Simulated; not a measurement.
# Phonon branches of MoTe₂

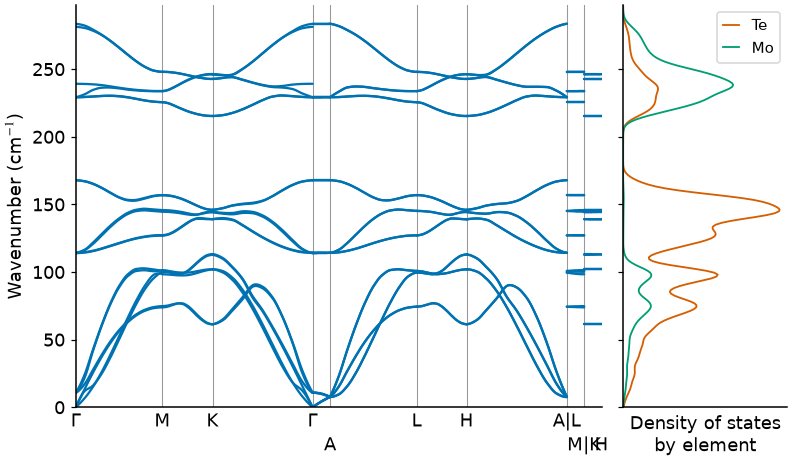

MoTe₂ (space group P6₃/mmc, No. 194); a = 3.557 Å and c = 15.342 Å. Frequencies computed with PBE by finite displacements in a 4 × 4 × 1 supercell, at the computed lattice constants. The density of states is smoothed a little.

The primitive cell holds six atoms, which makes 18 branches: three acoustic ones and 15 optical ones. A gap from 168 to 215 cm⁻¹ parts the lower 12 branches from the upper 6. Under the gap Te carries about 85 % of the kinetic energy, over it Mo carries about 75 %. The zero-point energy comes to 28 meV per atom.

Its layers are held together partly by dispersion forces, which PBE leaves out, so spacings and soft modes between them are uncertain. Along one cell axis the force constants reach over a single cell, so the dispersion in that direction is only rough.

Run time: 17 min on 1 × NVIDIA GB200 with 18 threads of Arm Neoverse V2, shared host (finite-displacement phonons and thermal conductivity, PBE, Te2Mo, 6 atoms in the unit cell, k-mesh 8×8×2, cutoff 420 eV, supercell 4×4×1, third-order supercell 4×4×1, dense mesh 17×17×3).
